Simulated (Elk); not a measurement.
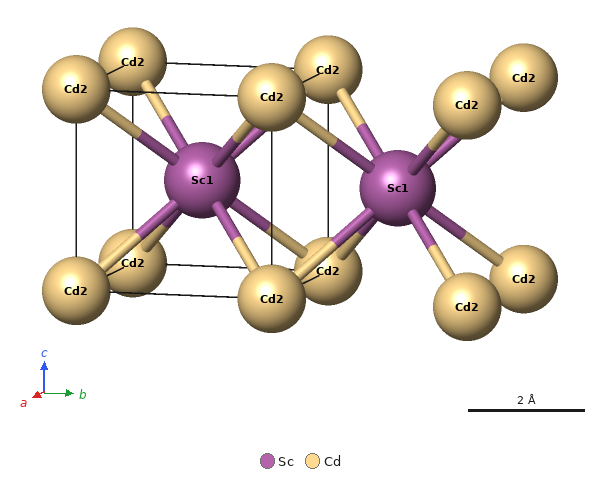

Fig. 1: The structure as given in the input (ball-and-stick view of the cell of the calculation, repeated 1 × 2 × 1, seen slightly off an axis; atoms are numbered from 1 in the order of the input).

## ScCd: single-point calculation

System: ScCd (Pm-3m, 2 atoms in the cell).
Method: DFT, LDA (Perdew-Wang), all-electron APW+lo, Dirac cores, scalar-relativistic bands; ground state, no spin polarisation (Elk 11.2.3 (patched build)).

The structure derives from a Materials Project entry.

### Input (elk.in)
```
tasks
  0

xctype
  3

rgkmax
  7.5

gmaxvr
  14.0

lmaxapw
  9

lmaxo
  7

lmaxi
  2

nrmtscf
  1.5

lradstp
  4

nempty
  5

epspot
  1e-06

epsengy
  0.0001

maxscl
  150

swidth
  0.002

sppath
  './'

avec
  6.66365731053 0.00000000000 0.00000000000
  0.00000000000 6.66365731053 0.00000000000
  0.00000000000 0.00000000000 6.66365731053

atoms
  2
  'Sc.in'
  1
  0.500000000000 0.500000000000 0.500000000000   0.000 0.000 0.000
  'Cd.in'
  1
  0.000000000000 0.000000000000 0.000000000000   0.000 0.000 0.000

ngridk
  8 8 8
```

Run on 1 thread of Intel Xeon @ 2.90GHz (Ice Lake), 64 GiB of memory available, shared host.

Launched with:
```bash
OMP_NUM_THREADS=1 elk
```

### Standard output
```
┌─────────────────────────────────┐
│ Elk code version 11.2.3 started │
└─────────────────────────────────┘

┌──────────────────┐
│ Current task : 0 │
└──────────────────┘

Info(findsymcrys): atomic basis shift (lattice) :
  0.5000000000      0.5000000000      0.5000000000
See GEOMETRY.OUT for new atomic positions

Warning(gndstate): core states of species 2 leak from the muffin-tin :   0.2465167891E-03

┌──────────────────┐
│ Elk code stopped │
└──────────────────┘
```

### INFO.OUT (set-up, first and last loops)
```
┌─────────────────────────┐
│ Elk code version 11.2.3 │
└─────────────────────────┘

All units are atomic (Hartree, Bohr, etc.)

┌─────────────────────────────────────────────────┐
│ Ground-state run starting from atomic densities │
└─────────────────────────────────────────────────┘

Lattice vectors :
   6.663657311       0.000000000       0.000000000
   0.000000000       6.663657311       0.000000000
   0.000000000       0.000000000       6.663657311

Reciprocal lattice vectors :
  0.9429034259       0.000000000       0.000000000
   0.000000000      0.9429034259       0.000000000
   0.000000000       0.000000000      0.9429034259

Unit cell volume      :    295.8952299
Brillouin zone volume :   0.8383041981

Muffin-tin inner radius fraction :   0.1000000000E-01

Nuclei treated as point charges

Species : 1 (Sc)
 parameters loaded from : Sc.in
 name : scandium
 nuclear charge    :   -21.00000000
 electronic charge :    21.00000000
 atomic mass :    81949.61073
 muffin-tin radius :    2.400000000
 number of radial points in muffin-tin :    749
 inner part over the whole radius :   0.9242086298E-02
 number on inner part of muffin-tin    :    529
 approximate nuclear radius :   0.6711386133E-04
 number of mesh points to nuclear radius :    257
 atomic positions (lattice), magnetic fields (Cartesian) :
  1 :   0.00000000  0.00000000  0.00000000    0.00000000  0.00000000  0.00000000

Species : 2 (Cd)
 parameters loaded from : Cd.in
 name : cadmium
 nuclear charge    :   -48.00000000
 electronic charge :    48.00000000
 atomic mass :    204912.7176
 muffin-tin radius :    2.600000000
 number of radial points in muffin-tin :    897
 inner part over the whole radius :   0.9874228195E-02
 number on inner part of muffin-tin    :    645
 approximate nuclear radius :   0.8708852602E-04
 number of mesh points to nuclear radius :    335
 atomic positions (lattice), magnetic fields (Cartesian) :
  1 :   0.50000000  0.50000000  0.50000000    0.00000000  0.00000000  0.00000000

Total number of atoms per unit cell :    2
Total muffin-tin volume :    131.5280124
 ratio of muffin-tin to unit cell volume :   0.4445087285

Spin treatment :
 spin-unpolarised

Number of Bravais lattice symmetries :   48
Number of crystal symmetries         :   48
Crystal has inversion symmetry
Real symmetric eigensolver will be used

k-point grid :      8     8     8
k-point offset :    0.000000000       0.000000000       0.000000000
k-point set is reduced with full crystal symmetry group
Total number of k-points :       35

Muffin-tin radius times maximum |G+k| :    7.500000000
 using average radius
Maximum |G+k| for APW functions       :    3.000000000
Maximum (1/2)|G+k|²                   :    4.500000000
Maximum |G| for potential and density :    14.00000000
Constant for pseudocharge density :    9
 order of it for each species :   16  16
 order of it for pair densities of each species (exact exchange by exxq0 0: 17) :   10  12
Radial integration step length :    4

G-vector grid sizes :     30    30    30
Number of G-vectors :    13613

Maximum angular momentum used for
 APW functions            :    9
 outer part of muffin-tin :    7
 inner part of muffin-tin :    2

Total nuclear charge    :   -69.00000000
Total core charge       :    40.00000000
Total valence charge    :    29.00000000
Total excess charge     :    0.000000000
Total electronic charge :    69.00000000

Effective Wigner radius, rₛ :    1.007859719

Number of empty states         :     10
Total number of valence states :     25
Total number of core states    :     40

Third-order local-orbitals added for an l without core states : T
Total number of local-orbitals :     35

Exchange-correlation functional :      3     0     0
 Perdew-Wang/Ceperley-Alder, Phys. Rev. B 45, 13244 (1992)
 gradient requirement :    0
 local density approximation (LDA)

Smearing type :    3
 Fermi-Dirac
Smearing width :   0.2000000000E-02
Effective electronic temperature (K) :    631.5500496

Mixing type :    3
 Broyden mixing, J. Phys. A: Math. Gen. 17, L317 (1984)

Kohn-Sham potential initialised from atomic data

┌──────────────────────────────┐
│ Self-consistent loop started │
└──────────────────────────────┘

┌─────────────────┐
│ Loop number : 1 │
└─────────────────┘

Energies :
 Fermi                       :     0.14238325743101
 sum of occupied eigenvalues :     -3804.4682698469
 electron kinetic            :      6624.1966045511
 core electron kinetic       :      6385.2426420205
 Coulomb                     :     -12791.271884678
 Coulomb potential           :     -10186.073833098
 nuclear-nuclear             :     -705.69989258710
 electron-nuclear            :     -14002.454655949
 Hartree                     :      1916.8826638579
 Madelung                    :     -7698.2349681290
 xc potential                :     -242.59104129961
 exchange                    :     -180.43049894980
 correlation                 :     -6.2702351081424
 electron entropic           :    -0.79509332456746E-03
 total energy                :     -6353.7768092783

Charges :
 core                        :    40.00000000
 valence                     :    29.00000000
 interstitial                :    3.279111769
 muffin-tins (core leakage)
  species : 1 (Sc)
   atom 1                    :    19.04285289     ( -0.7500277288E-06)
  species : 2 (Cd)
   atom 1                    :    46.67803534     (  0.2663595000E-03)
 total in muffin-tins        :    65.72088823
 total calculated charge     :    68.99957493
 total charge                :    69.00000000
 error                       :   0.4250687795E-03

[... loops left out ...]

┌──────────────────┐
│ Loop number : 15 │
└──────────────────┘

Energies :
 Fermi                       :     0.22411383921106
 sum of occupied eigenvalues :     -3801.9741405092
 electron kinetic            :      6628.7680309617
 core electron kinetic       :      6385.6973173206
 Coulomb                     :     -12795.319884803
 Coulomb potential           :     -10182.916712675
 nuclear-nuclear             :     -705.69989258710
 electron-nuclear            :     -14013.735731904
 Hartree                     :      1924.1157396880
 Madelung                    :     -7703.8615284655
 xc potential                :     -247.82545879546
 exchange                    :     -180.70724533982
 correlation                 :     -6.2783885215324
 electron entropic           :    -0.80695456171521E-03
 total energy                :     -6353.5382946574

Charges :
 core                        :    40.00000000
 valence                     :    29.00000000
 interstitial                :    3.147842574
 muffin-tins (core leakage)
  species : 1 (Sc)
   atom 1                    :    19.05408214     ( -0.7500933670E-06)
  species : 2 (Cd)
   atom 1                    :    46.79807529     (  0.2465167891E-03)
 total in muffin-tins        :    65.85215743
 total calculated charge     :    68.99960978
 total charge                :    69.00000000
 error                       :   0.3902167607E-03

┌──────────────────────────────┐
│ Self-consistent loop stopped │
└──────────────────────────────┘

Warning : core states of species 2 leak from the muffin-tin :   0.2465167891E-03

Wrote STATE.OUT
```

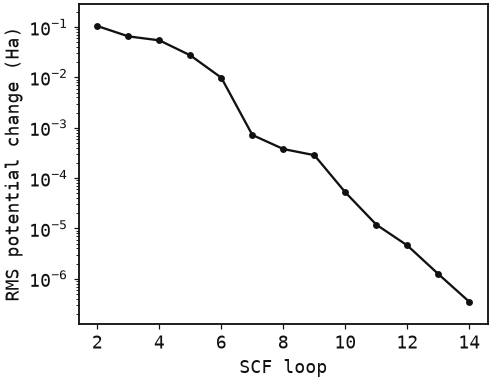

Fig. 2: Convergence of the self-consistent field: RMS potential change against the SCF loop. The residual falls at every step.

### Key numbers

| quantity | value |
| --- | --- |
| outcome | converged |
| space group (tolerance 0.01 Å) | Pm-3m (221) |
| total energy | −6353.538295 hartree |
| Fermi energy | 0.224114 hartree |
| wall time | 9.6 s |
| peak memory | 0.06 GiB |

### Notes

Warnings of the run: core states of species 2 leak from the muffin-tin.
